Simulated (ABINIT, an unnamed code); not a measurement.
## YbP: vibrational entropy S against temperature, fitted and tested on a withheld row

System: YbP, 1 Yb and 1 P in the cell, space group Fm-3m. Cell as run: a = 3.925, b = 3.925, c = 3.925 Å, angles 60.0, 60.0, 60.0°, 2 atoms.

Method: DFT PBE, scalar-relativistic, plane waves, PseudoDojo norm-conserving, 4f in core pseudopotentials (ABINIT 10.8.3). Settings shared by all rows: cutoff 19 Ha, 8×8×8 k-mesh, nonlocal form Legendre, Gaussian occupations, smearing width 0.01 Ha, 2×2×2 q-mesh, DOS mesh 14×14×14. The base run prints -3.6 GPa, mostly the error of a finite basis; the relaxation, with a smoothed and higher cutoff, had brought the cell to rest. An error of this size shows a cutoff that is short for these files. These are harmonic frequencies at zero temperature: anharmonic shifts and linewidths and thermal expansion are left out. Spin-orbit coupling is left out, which can matter for the heavy elements here. The cutoff lies under the value recommended for these files.

Harmonic thermodynamic functions per atom, summed over the density of states scaled to three modes an atom; melting is ignored.

The table, with one value held back:

| temperature (K) | vibrational entropy S (J/mol-atom/K) |
| --- | --- |
| 0 | 0.00 |
| 50 | 3.28 |
| 100 | 10.69 |
| 200 | 23.35 |
| 300 | 32.38 |
| 400 | 39.16 |
| 500 | 44.53 |
| 600 | ? |
| 700 | 52.76 |
| 800 | 56.05 |
| 900 | 58.96 |
| 1000 | 61.57 |

Fit the rows given and predict the vibrational entropy S at temperature = 600 K.

**Law.** At high temperature the harmonic entropy is S = 3R [ln(T/θ₀) + 1] + b/T², with kθ₀ the geometric mean of ħω, so S − 3R ln T is a straight line in 1/T² (3R = 24.943 J/(mol K), T in K). Only rows from 300 K up are used. In symbols, S − 3R ln T = c0 + c1 (10⁴/T²), with vibrational entropy S in J/mol-atom/K.

**Fit.** Least squares on 7 rows: the means are 0.0388556 for 10⁴/T² and -110.492 for S − 3R ln T; the sums about the means are Sxx = 0.00819644 and Sxy = 0.0684519. So c1 = Sxy/Sxx = 8.3514 and c0 = -110.492 − c1 × 0.0388556 = -110.816.

| temperature (K) | 10⁴/T² | S − 3R ln T | computed | fit | computed − fit |
| --- | --- | --- | --- | --- | --- |
| 300 | 0.11111 | -109.8917 | 32.38 | 32.384 | -0.004 |
| 400 | 0.0625 | -110.2875 | 39.16 | 39.153 | 0.007 |
| 500 | 0.04 | -110.4835 | 44.53 | 44.532 | -0.002 |
| 700 | 0.020408 | -110.6462 | 52.76 | 52.761 | -0.001 |
| 800 | 0.015625 | -110.6869 | 56.05 | 56.051 | -0.001 |
| 900 | 0.012346 | -110.7149 | 58.96 | 58.962 | -0.002 |
| 1000 | 0.01 | -110.7329 | 61.57 | 61.570 | 0.000 |

The intercept is 3R (1 − ln θ₀), so θ₀ = exp(1 − c0/3R) = 231 K, or 161 cm⁻¹.

**Prediction.** At temperature = 600 K, 10⁴/T² = 0.027778, the fit gives S − 3R ln T = -110.5840, so the law predicts 48.977 J/mol-atom/K. The computed value is 48.98 J/mol-atom/K, within one unit of its last digit of the prediction. The row lies between fitted rows, so this is an interpolation.

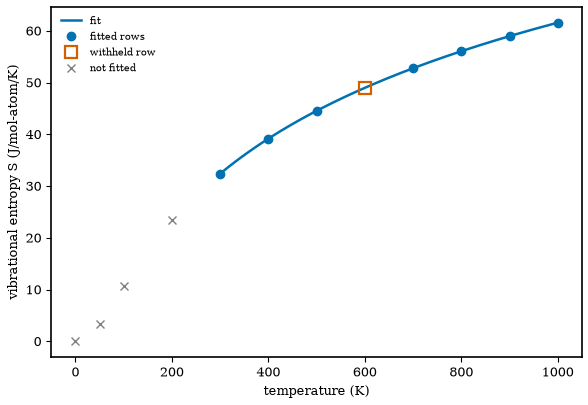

The rows, the fitted law and the withheld row.

Measured cost of this study's runs, whether or not they are used above (ABINIT, PBE, YbP, 2 atoms, k-mesh 8×8×8, cutoff 19 Ha), on shared hosts:

| run | q-mesh | hardware | wall time |
| --- | --- | --- | --- |
| single point | – | 4 MPI ranks of Arm Neoverse V1 | 8.4 s |
| phonons by linear response | 2×2×2 | 4 MPI ranks of Arm Neoverse V1 | 6 min |
| phonon density of states | 2×2×2 | 1 thread of Arm Neoverse V1 | 0.64 s |

Each time is that of one step. Some steps read the files of earlier runs, which need not all be listed here.

[Hosts, paths, dates, database ids (printed as entryN), source tags and the programs' standing remarks are cut or masked in the printed files.]
